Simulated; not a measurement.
## CO2: geometry relaxation

The run: geometry relaxation of CO2 (I-42d, 6 atoms in the cell). Method and program: DFT r2SCAN, scalar-relativistic, plane waves, PAW, no spin polarisation.

The structure derives from an entry of the Crystallography Open Database. Figures and captions count atoms from 1; the log counts them from 0 in places.

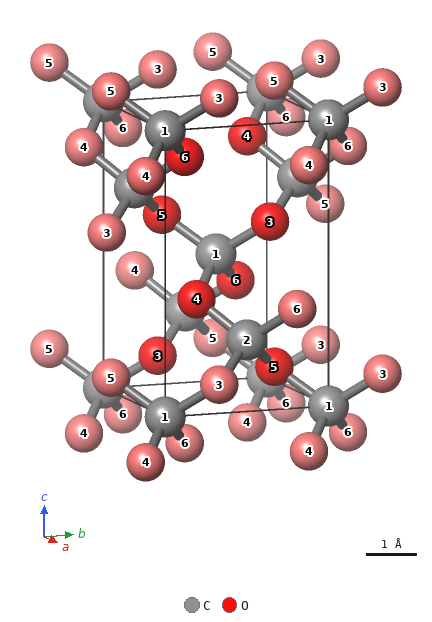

**Figure 1.** The input geometry (ball-and-stick view of the cell 2 times as large as that of the calculation, set on its symmetry axes, seen slightly off an axis; neighbours outside the cell are drawn fainter; atoms are numbered from 1 in the order of the input).

## The input
```yaml
crystal:
  lattice:
    - [-1.7758992679, 1.7758992679, 2.9591987803]
    - [1.7758992679, -1.7758992679, 2.9591987803]
    - [1.7758992679, 1.7758992679, -2.9591987803]
  atoms:
    - { symbol: C, position: [0.0, 0.0, 0.0] }
    - { symbol: C, position: [0.75, 0.25, 0.5] }
    - { symbol: O, position: [0.375, 0.339, 0.464] }
    - { symbol: O, position: [0.661, 0.125, 0.036] }
    - { symbol: O, position: [0.875, 0.911, 0.536] }
    - { symbol: O, position: [0.089, 0.625, 0.964] }
basis:
  ecutwfc: 500
  ecutrho_ratio: 4
kpoints:
  mp_grid: { grid: [12, 12, 12] }
hamiltonian:
  xc: r2scan
scf:
  occupations: { method: gaussian, width: 0.05 }
output:
  forces: true
  stress: true
  eigenvalues: true
relax:
  f_tol: 0.02
  max_steps: 40
  cell: { stress_tol: 0.2, fix: [volume] }
```

Hardware: 8 threads of AMD EPYC (Zen 5), 64 GiB of memory available, shared host.

Launch command:
```bash
dft run input.yaml --threads 8 --pin off --max-ram 15360MiB --backend cpu --events-out ev --progress --plain --runs-dir out
```

## Log
```
Engine: dft, x86_64-unknown-linux-gnu
Pseudopotentials: kind: paw
Pseudopotential: C, paw, valence charge 4, recommended cutoff 500 eV (meta_gga), C.paw
Pseudopotential: O, paw, valence charge 6, recommended cutoff 500 eV (meta_gga), O.paw
Functional definition: r2SCAN
  parameter k0 = 0.174
  parameter k1 = 0.065
  parameter a1 = 4.9479
  exchange = r2scan_x(k0 = k0, k1 = k1, a1 = a1)
  correlation = r2scan_c
Crystal: 6 atoms, lattice volume = 37.331 Å³
Basis set: ecut = 500 eV, 951 PW (Γ), exchange–correlation on 120×120×120 points (64 copies of the dense FFT grid, shifted against one another)
Bands: 22, of which v1, the nominal top of the filled ones, is band 16 counted from 1 (15 counted from 0)
Symmetry: 8 space group operations
Space group: I-42d (ITA 122), of the structure as read, at distance tolerance 3.3e-5 Å
k-points: 163 of 1728 (time reversal used)
Non-local potential: C, projectors of the file, l = 0: 2, l = 1: 2, l = 2: 1
Non-local potential: O, projectors of the file, l = 0: 2, l = 1: 2, l = 2: 1
PAW form: soft (Blöchl's): semilocal exchange-correlation on the pseudo side does not see the compensation charge
PAW frozen core: C, regenerated for the run's functional (the file was generated under x = pbe(κ = 0.804, μ = 0.2195149727645171), c = pbe(β = 0.06672455060314922))
PAW frozen core: O, regenerated for the run's functional (the file was generated under x = pbe(κ = 0.804, μ = 0.2195149727645171), c = pbe(β = 0.06672455060314922))
PAW one-centre angular grid: C, 302 points (default); XC on 239 of its mesh's 2573 points in the sphere
PAW one-centre angular grid: O, 302 points (default); XC on 160 Gauss nodes
Initial density: superposition of atomic densities (neutral atoms: chi_scale 0, normalization atom), corrected by the library's trained network
Initial wavefunctions: pseudopotential atomic-orbital guess
Functional: x = r2scan, c = r2scan; τ floored in thin density (d = 2e-4 eV/Å³)
SCF iter   1: F=—  HF=-2771.749227 eV  |F-HF|=—  |Δ(HF+E_count)|=         —  Δρ=1.74e-2  dr2=8.48e-2  dr2_τ=8.41e-1  ethr=1.77e-3  ⟨swp⟩=6.1  Hψ=16627  notcnv=0
preconditioner: auto → none  [insulator: Δε(μ)=7.959 eV  Ē_g=21.169 eV  σ=0.050 eV  W_gap=1.00  n_scr=14 (ndim 8)  ℏωp=34.4 eV  f_vac=0.000  D(μ)=0.00/eV (n_scr^D=0)  ε∞_Penn≈3.6]
SCF iter   2: F=—  HF=-2771.890600 eV  |F-HF|=—  |Δ(HF+E_count)|=   1.41e-1  Δρ=7.91e-3  dr2=6.06e-3  dr2_τ=4.36e-3  ethr=2.65e-4  ⟨swp⟩=2.1  Hψ=8034  notcnv=0  defer=300
SCF iter   3: F=—  HF=-2771.890395 eV  |F-HF|=—  |Δ(HF+E_count)|=   2.06e-4  Δρ=3.47e-3  dr2=1.23e-3  dr2_τ=1.95e-4  ethr=1.89e-5  ⟨swp⟩=2.0  Hψ=5281  notcnv=0  defer=300
SCF iter   4: F=—  HF=-2771.890611 eV  |F-HF|=—  |Δ(HF+E_count)|=   2.17e-4  Δρ=1.46e-3  dr2=2.06e-4  dr2_τ=3.45e-5  ethr=3.83e-6  ⟨swp⟩=1.0  Hψ=3286  notcnv=0  defer=300
SCF iter   5: F=—  HF=-2771.890627 eV  |F-HF|=—  |Δ(HF+E_count)|=   1.54e-5  Δρ=2.80e-4  dr2=7.12e-6  dr2_τ=1.53e-6  ethr=6.43e-7  ⟨swp⟩=2.7  Hψ=6049  notcnv=0  defer=300
SCF iter   6: F=—  HF=-2771.890628 eV  |F-HF|=—  |Δ(HF+E_count)|=   9.61e-7  Δρ=4.05e-5  dr2=1.37e-7  dr2_τ=3.26e-8  ethr=2.23e-8  ⟨swp⟩=3.0  Hψ=6712  notcnv=0  defer=300
SCF iter   7: F=-2771.890628 eV  HF=-2771.890628 eV  |F-HF|=5.65e-10  |Δ(HF+E_count)|=   5.36e-8  Δρ=2.68e-6  dr2=9.74e-10  dr2_τ=3.08e-10  ethr=3.13e-10  ⟨swp⟩=9.7  Hψ=16532  notcnv=0
SCF 1 converged in 7 iterations: F = -2771.890628 eV  dr2 = 9.74e-10
  greatest PAW one-centre occupation: 0.880 electrons in one spin orbital (limit 2), on the O atom at site 5 (counted from 0), in its partial waves of l = 0
relax step   1: F+E_penalty+E_count = -2771.89062768 eV  Δ(F+E_penalty+E_count) = +0.000e0 eV  max|allowed force component| = 1.779e0 eV/Å  Δτ_max = 0.0000 Å  P = +29.319 GPa  Ω = 37.331 Å³  fix = [volume]  reactions: volume +29.319 GPa  (7 SCF iters, dr2 threshold 1.00e-7 eV, accepted)
Initial density: handed on by an earlier stage of this run
Initial wavefunctions: those handed on with the density
iter 1 solved again at ethr=6.55e-5 eV; its pass at ethr=3.10e-3 eV (dr2=2.10e-2 eV) is discarded
SCF iter   1: F=—  HF=-2772.006582 eV  |F-HF|=—  |Δ(HF+E_count)|=         —  Δρ=1.27e-2  dr2=2.12e-2  dr2_τ=1.23e-1  ethr=6.55e-5  ⟨swp⟩=1.2  Hψ=21787  notcnv=0
preconditioner: auto → none  [insulator: Δε(μ)=8.196 eV  Ē_g=21.513 eV  σ=0.050 eV  W_gap=1.00  n_scr=14 (ndim 8)  ℏωp=34.4 eV  f_vac=0.000  D(μ)=0.00/eV (n_scr^D=0)  ε∞_Penn≈3.6]
SCF iter   2: F=—  HF=-2772.022307 eV  |F-HF|=—  |Δ(HF+E_count)|=   1.57e-2  Δρ=4.57e-3  dr2=2.05e-3  dr2_τ=6.21e-4  ethr=6.55e-5  ⟨swp⟩=2.0  Hψ=6662  notcnv=0
SCF iter   3: F=—  HF=-2772.022677 eV  |F-HF|=—  |Δ(HF+E_count)|=   3.70e-4  Δρ=1.93e-3  dr2=2.70e-4  dr2_τ=8.20e-5  ethr=6.42e-6  ⟨swp⟩=2.8  Hψ=6489  notcnv=0
SCF iter   4: F=—  HF=-2772.022804 eV  |F-HF|=—  |Δ(HF+E_count)|=   1.28e-4  Δρ=5.60e-4  dr2=2.13e-5  dr2_τ=5.96e-6  ethr=8.44e-7  ⟨swp⟩=2.0  Hψ=5453  notcnv=0
SCF iter   5: F=-2772.022825 eV  HF=-2772.022825 eV  |F-HF|=8.14e-8  |Δ(HF+E_count)|=   2.05e-5  Δρ=3.73e-5  dr2=1.33e-7  dr2_τ=3.69e-8  ethr=1.87e-9  ⟨swp⟩=4.9  Hψ=19489  notcnv=0
SCF 2 converged in 5 iterations: F = -2772.022825 eV  dr2 = 1.33e-7
relax step   2: F+E_penalty+E_count = -2772.02282504 eV  Δ(F+E_penalty+E_count) = -1.322e-1 eV  max|allowed force component| = 8.554e-1 eV/Å  Δτ_max = 0.0253 Å  P = +36.111 GPa  Ω = 37.331 Å³  energy of the carried Pulay correction = +3.004e-15 eV  fix = [volume]  reactions: volume +36.111 GPa  (5 SCF iters, dr2 threshold 6.00e-7 eV, accepted)
iter 1 solved again at ethr=5.72e-5 eV; its pass at ethr=3.10e-3 eV (dr2=1.83e-2 eV) is discarded
SCF iter   1: F=—  HF=-2772.047929 eV  |F-HF|=—  |Δ(HF+E_count)|=         —  Δρ=1.19e-2  dr2=1.90e-2  dr2_τ=1.10e-1  ethr=5.72e-5  ⟨swp⟩=1.3  Hψ=20295  notcnv=0
preconditioner: auto → none  [insulator: Δε(μ)=8.456 eV  Ē_g=21.929 eV  σ=0.050 eV  W_gap=1.00  n_scr=14 (ndim 8)  ℏωp=34.4 eV  f_vac=0.000  D(μ)=0.00/eV (n_scr^D=0)  ε∞_Penn≈3.5]
SCF iter   2: F=—  HF=-2772.061582 eV  |F-HF|=—  |Δ(HF+E_count)|=   1.37e-2  Δρ=4.24e-3  dr2=1.74e-3  dr2_τ=5.21e-4  ethr=5.72e-5  ⟨swp⟩=2.0  Hψ=6641  notcnv=0
SCF iter   3: F=—  HF=-2772.061911 eV  |F-HF|=—  |Δ(HF+E_count)|=   3.29e-4  Δρ=1.71e-3  dr2=2.16e-4  dr2_τ=6.88e-5  ethr=5.44e-6  ⟨swp⟩=2.5  Hψ=6143  notcnv=0
SCF iter   4: F=—  HF=-2772.062012 eV  |F-HF|=—  |Δ(HF+E_count)|=   1.00e-4  Δρ=5.21e-4  dr2=1.83e-5  dr2_τ=5.17e-6  ethr=6.74e-7  ⟨swp⟩=2.0  Hψ=5501  notcnv=0
SCF iter   5: F=-2772.062030 eV  HF=-2772.062029 eV  |F-HF|=1.00e-7  |Δ(HF+E_count)|=   1.79e-5  Δρ=3.77e-5  dr2=1.23e-7  dr2_τ=3.47e-8  ethr=1.87e-9  ⟨swp⟩=5.0  Hψ=19551  notcnv=0
SCF 3 converged in 5 iterations: F = -2772.062030 eV  dr2 = 1.23e-7
relax step   3: F+E_penalty+E_count = -2772.06202952 eV  Δ(F+E_penalty+E_count) = -3.920e-2 eV  max|allowed force component| = 1.661e-2 eV/Å  Δτ_max = 0.0238 Å  P = +43.054 GPa  Ω = 37.331 Å³  energy of the carried Pulay correction = +1.901e-17 eV  fix = [volume]  reactions: volume +43.054 GPa  (5 SCF iters, dr2 threshold 6.00e-7 eV, accepted)
Initial wavefunctions: pseudopotential atomic-orbital guess (no wavefunctions were taken with the density)
iter 1 solved again at ethr=5.47e-8 eV; its pass at ethr=3.10e-3 eV (dr2=1.75e-5 eV) is discarded
SCF iter   1: F=—  HF=-2772.062024 eV  |F-HF|=—  |Δ(HF+E_count)|=         —  Δρ=4.04e-5  dr2=1.30e-7  dr2_τ=6.88e-8  ethr=5.47e-8  ⟨swp⟩=3.5  Hψ=27517  notcnv=0
preconditioner: auto → none  [insulator: Δε(μ)=8.413 eV  Ē_g=21.931 eV  σ=0.050 eV  W_gap=1.00  n_scr=14 (ndim 8)  ℏωp=34.4 eV  f_vac=0.000  D(μ)=0.00/eV (n_scr^D=0)  ε∞_Penn≈3.5]
SCF iter   2: F=—  HF=-2772.062024 eV  |F-HF|=—  |Δ(HF+E_count)|=   3.38e-7  Δρ=2.03e-5  dr2=2.69e-8  dr2_τ=8.65e-9  ethr=4.07e-10  ⟨swp⟩=2.7  Hψ=6678  notcnv=0
SCF iter   3: F=—  HF=-2772.062024 eV  |F-HF|=—  |Δ(HF+E_count)|=   3.29e-8  Δρ=5.11e-6  dr2=4.91e-9  dr2_τ=9.34e-10  ethr=8.40e-11  ⟨swp⟩=3.0  Hψ=6675  notcnv=0
SCF iter   4: F=-2772.062024 eV  HF=-2772.062024 eV  |F-HF|=1.59e-11  |Δ(HF+E_count)|=  3.68e-10  Δρ=6.64e-7  dr2=4.81e-11  dr2_τ=1.21e-11  ethr=3.00e-12  ⟨swp⟩=5.7  Hψ=15353  notcnv=0
SCF 4 converged in 4 iterations: F = -2772.062024 eV  dr2 = 4.81e-11
  greatest PAW one-centre occupation: 0.880 electrons in one spin orbital (limit 2), on the O atom at site 3 (counted from 0), in its partial waves of l = 0
relax step   4: F+E_penalty+E_count = -2772.06202393 eV  Δ(F+E_penalty+E_count) = +5.588e-6 eV  max|allowed force component| = 1.633e-2 eV/Å  Δτ_max = 0.0000 Å  P = +43.074 GPa  Ω = 37.331 Å³  fix = [volume]  reactions: volume +43.074 GPa  stress off target by 9.31e-3 GPa on what of the cell is left free  SCF on the basis re-selected at this cell (its energy is not comparable with the rows above)  (4 SCF iters)
```

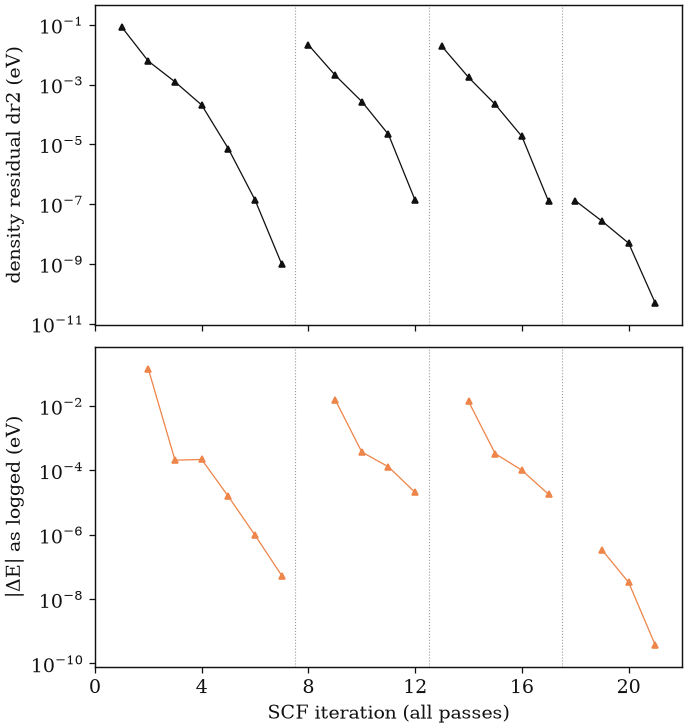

**Figure 2.** Convergence of the self-consistent field: density residual dr2 and size of the energy change against the SCF iteration. The dotted lines part the SCF passes of the relaxation: geometry steps, rejected trials and re-solves on a re-selected basis. The passes take 7, 5, 5 and 4 iterations.

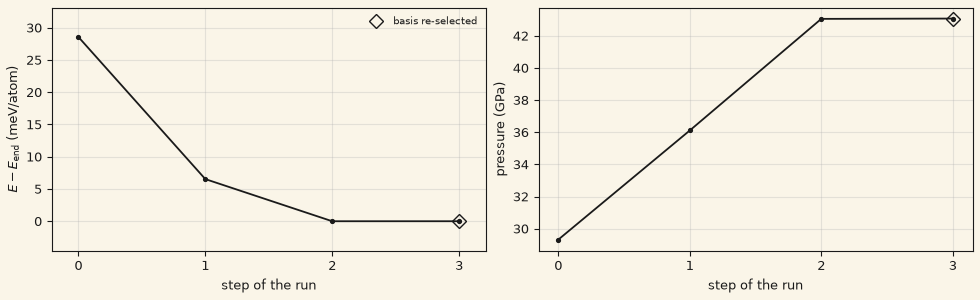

**Figure 3.** Progress of the relaxation, step by step (the first geometry is step 0 here and step 1 in the log).

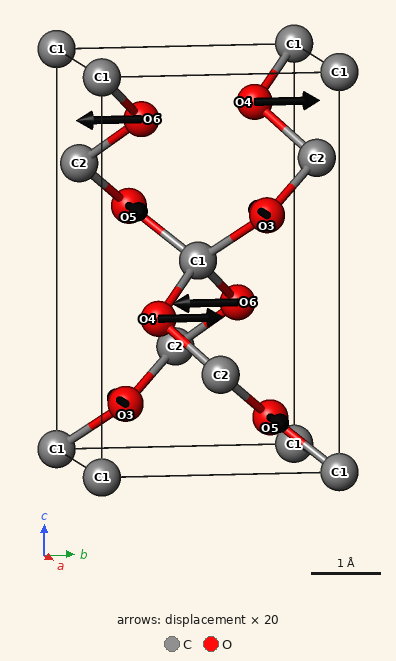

**Figure 4.** The starting structure with the displacements (without the part carried along by the change of the cell) as black arrows, magnified 20 times (ball-and-stick view of the cell 2 times as large as that of the calculation, set on its symmetry axes, seen slightly off an axis). The largest moves relative to the cell, 0.049 Å, are those of O3, O4, O5 and O6. C stays in place. The drawn cell changes at constant volume: a = b 3.552 → 3.556 Å (+0.1 %), c 5.918 → 5.904 Å (−0.2 %). Among the contacts that change: C1–O3 1.383 → 1.357 Å. Among the angles that change: C1–O5–C2 113.3° → 116.7°. The space group stays I-42d (No. 122). Over 2 geometry steps the energy falls by 28.6 meV per atom. Largest force component: 1.8 eV/Å at the start, 0.016 eV/Å at the end. Pressure: 29.32 GPa at the start and 43.07 GPa at the end. A last SCF at the same geometry on a re-selected plane-wave basis shifts the energy by +0.0 meV per atom. (Atoms are counted from 1 in the order of the input.)

```
basis re-selected at this cell: Δ(F+E_penalty+E_count) = +5.588e-6 eV, ΔP = +0.020 GPa vs the last step (what re-selecting the basis moved, of the pressure what is left beyond the Pulay correction that the steps carried, after the strain that the cell walked since its last selection, with what the two solves' SCF thresholds leave and, on support functions, any second-order correction that the steps lacked; it is no measure of the basis error at this ecutwfc). This SCF's stress stands 9.31e-3 GPa from its target on what of the cell is left free (relax.cell.stress_tol is 2.00e-1 GPa) and its largest allowed force component is 1.63e-2 eV/Å (relax.f_tol is 2.00e-2 eV/Å): within both
SCF converged after 4 iterations
Free energy (F): -2772.062024 eV
Harris-Foulkes:  -2772.062024 eV  (|F-HF|=1.59e-11)
Internal energy: -2772.062024 eV  (E = F + TS)
E sigma→0 (E₀):  -2772.062024 eV
Fermi energy:    12.315287 eV
--- Per-component energies (eV) ---
  E_band       = -48.426288
  E_kinetic    = 906.503510
  E_local      = -1440.463606  (includes V_loc(G=0)·N_el)
  E_nonlocal   = 244.359209
  E_hartree    = 463.980053
  E_xc         = -388.679155
  E_vxc        = -555.170789  (∫ρ·V_xc dr)
  E_paw        = -845.376100  (= ΣΔE_a)
  E_vpaw       = -166.060623  (= ΣTr[D̂ρ^β])
  E_aug_tail   = 0.004652  (compensation charges beyond the density's cutoff)
  E_vtau       = 34.441118  (kinetic-family band-sum trace: ∫τ·v_τ [+ j·A + Jᵃ·Aᵃ] dr)
  E_ewald      = -1712.213276
  E_core_change = -0.177311  (= ΣΔE_core)
  E_smearing   = -0.000000  (= −TS)
  E_closure    = 0.000000  (closes the sum)
  Σ components = -2772.062024   (vs F -2772.062024, Δ=0.00e0)
--- Forces (eV/Å), atoms counted from 1 ---
  atom   1  C     -0.00000000     0.00000000    -0.00000000
  atom   2  C     -0.00000000     0.00000000    -0.00000000
  atom   3  O      0.01633366     0.00000000    -0.00000000
  atom   4  O     -0.00000000    -0.01633366    -0.00000000
  atom   5  O     -0.01633366    -0.00000000    -0.00000000
  atom   6  O      0.00000000     0.01633366    -0.00000000
  max |Σ_I F_I| component: 8.67e-17 eV/Å
--- Stress (GPa, compression-positive) ---
       43.069425       0.000000       0.000000
        0.000000      43.069425      -0.000000
        0.000000      -0.000000      43.083385
  P = ⅓ Tr σ = 43.0741 GPa (430.741 kbar)
--- Band table (eV; the first three rows and the last of 163) ---
  k-point 0: bands = ["-18.7898", "-12.4543", "-12.4543", "-11.8830", "-7.2341", "-2.4685", "-2.4685", "-1.1364", "2.5510", "2.6827", "4.3491", "5.9865", "5.9865", "7.6096", "7.6096", "7.9079", "16.5217", "19.6568", "19.6568", "20.3436", "21.6789", "22.4134"]
  k-point 1: bands = ["-18.7033", "-12.6524", "-12.5006", "-11.9189", "-7.0739", "-2.6582", "-2.3825", "-0.9664", "2.4394", "2.8969", "4.4828", "6.0152", "6.0495", "7.3289", "7.5655", "7.7610", "16.7570", "19.6569", "19.6641", "20.5052", "21.7751", "22.4813"]
  k-point 2: bands = ["-18.4474", "-13.1437", "-12.6210", "-12.0578", "-6.6580", "-3.0654", "-2.1297", "-0.5959", "2.1315", "3.4491", "4.8509", "5.9851", "6.1582", "6.8513", "7.3776", "7.4439", "17.3259", "19.6733", "19.7660", "20.6821", "22.0447", "22.5187"]
  k-point 162: bands = ["-16.3507", "-16.3507", "-12.7991", "-12.7991", "-3.2101", "-3.2101", "-0.8483", "-0.8483", "3.3154", "3.3154", "4.8977", "4.8977", "4.9498", "4.9498", "7.8023", "7.8023", "17.8173", "17.8173", "20.3667", "20.3667", "21.5679", "21.5679"]
--- Relaxed structure (3 steps of the walk, 3 accepted, 1 SCFs on fresh bases) ---
  F+E_penalty+E_count = -2772.06202393 eV   max|allowed force component| = 1.633e-2 eV/Å   (the final SCF, on the basis selected at the relaxed cell)
  cell:  # Å, volume = 37.3311 Å³
    - [-1.7780036406774486, 1.7780036406774486, 2.952198150999022]
    - [1.7780036406774486, -1.7780036406774486, 2.952198150999022]
    - [1.7780036406774486, 1.7780036406774486, -2.952198150999022]
  atoms:
    - { symbol: C, position: [3.4567848575069025e-34, -1.6280235290110344e-19, -1.628023529011031e-19] }
    - { symbol: C, position: [0.7500000000000001, 0.24999999999999997, 0.5000000000000001] }
    - { symbol: O, position: [0.37500000000000006, 0.32517307020330044, 0.45017307020330044] }
    - { symbol: O, position: [0.6748269297966998, 0.1250000000000001, 0.04982692979669956] }
    - { symbol: O, position: [0.8750000000000002, 0.9248269297966998, 0.5498269297966997] }
    - { symbol: O, position: [0.0751730702033004, 0.6250000000000001, 0.9501730702033004] }
```

## Trajectory as extended XYZ (Å, eV, eV/Å), 4 frames, from step=1 to step=4
```
6
Lattice="-1.7759 1.7759 2.9592 1.7759 -1.7759 2.9592 1.7759 1.7759 -2.9592" Properties=species:S:1:pos:R:3:forces:R:3 step=1 energy=-2771.89063 pressure_GPa=29.32
C     0.0000    0.0000    0.0000    0.0000   0.0000   0.0000
C     0.0000    1.7759    1.4796    0.0000   0.0000   0.0000
O     0.7601    0.8880    0.7398   -1.7786   0.0000   0.0000
O    -0.8880    1.0158    2.2194    0.0000   1.7786   0.0000
O     1.0158    0.8880    3.6990    1.7786   0.0000   0.0000
O     2.6638    0.7601   -0.7398    0.0000  -1.7786   0.0000
6
Lattice="-1.7767 1.7767 2.9566 1.7767 -1.7767 2.9566 1.7767 1.7767 -2.9566" Properties=species:S:1:pos:R:3:forces:R:3 step=2 energy=-2772.02283 pressure_GPa=36.11
C     0.0000    0.0000    0.0000    0.0000   0.0000   0.0000
C     0.0000    1.7767    1.4783    0.0000   0.0000   0.0000
O     0.7351    0.8883    0.7392   -0.8554   0.0000   0.0000
O    -0.8883    1.0416    2.2175    0.0000   0.8554   0.0000
O     1.0416    0.8883    3.6958    0.8554   0.0000   0.0000
O     2.6650    0.7351   -0.7392    0.0000  -0.8554   0.0000
6
Lattice="-1.7780 1.7780 2.9522 1.7780 -1.7780 2.9522 1.7780 1.7780 -2.9522" Properties=species:S:1:pos:R:3:forces:R:3 step=3 energy=-2772.06203 pressure_GPa=43.05
C     0.0000    0.0000    0.0000    0.0000   0.0000   0.0000
C     0.0000    1.7780    1.4761    0.0000   0.0000   0.0000
O     0.7118    0.8890    0.7380    0.0166   0.0000   0.0000
O    -0.8890    1.0662    2.2141    0.0000  -0.0166   0.0000
O     1.0662    0.8890    3.6902   -0.0166   0.0000   0.0000
O     2.6670    0.7118   -0.7380    0.0000   0.0166   0.0000
6
Lattice="-1.7780 1.7780 2.9522 1.7780 -1.7780 2.9522 1.7780 1.7780 -2.9522" Properties=species:S:1:pos:R:3:forces:R:3 step=4 energy=-2772.06202 pressure_GPa=43.07
C     0.0000    0.0000    0.0000    0.0000   0.0000   0.0000
C     0.0000    1.7780    1.4761    0.0000   0.0000   0.0000
O     0.7118    0.8890    0.7380    0.0163   0.0000   0.0000
O    -0.8890    1.0662    2.2141    0.0000  -0.0163   0.0000
O     1.0662    0.8890    3.6902   -0.0163   0.0000   0.0000
O     2.6670    0.7118   -0.7380    0.0000   0.0163   0.0000
```

## Summary

| quantity | value |
| --- | --- |
| outcome | converged |
| space group (tolerance 0.01 Å) | I-42d (122) |
| electrons treated | 32 |
| free energy | −2772.0620 eV |
| Fermi energy | 12.315 eV |
| gap on the k-point mesh | 8.41 eV |
| pressure | 43.07 GPa |
| final volume | 37.33 Å³ |
| largest force (length of the vector) at the end | 0.016 eV/Å |
| final cell | a = 3.878 Å, b = 3.878 Å, c = 3.878 Å, α = 125.42°, β = 125.42°, γ = 80.84° |
| wall time | 4.7 s (CPU time 34 s) |
| peak memory | 0.75 GiB |

## Notes

The cell is under a pressure of 43 GPa at this level, so it is not at its equilibrium volume.
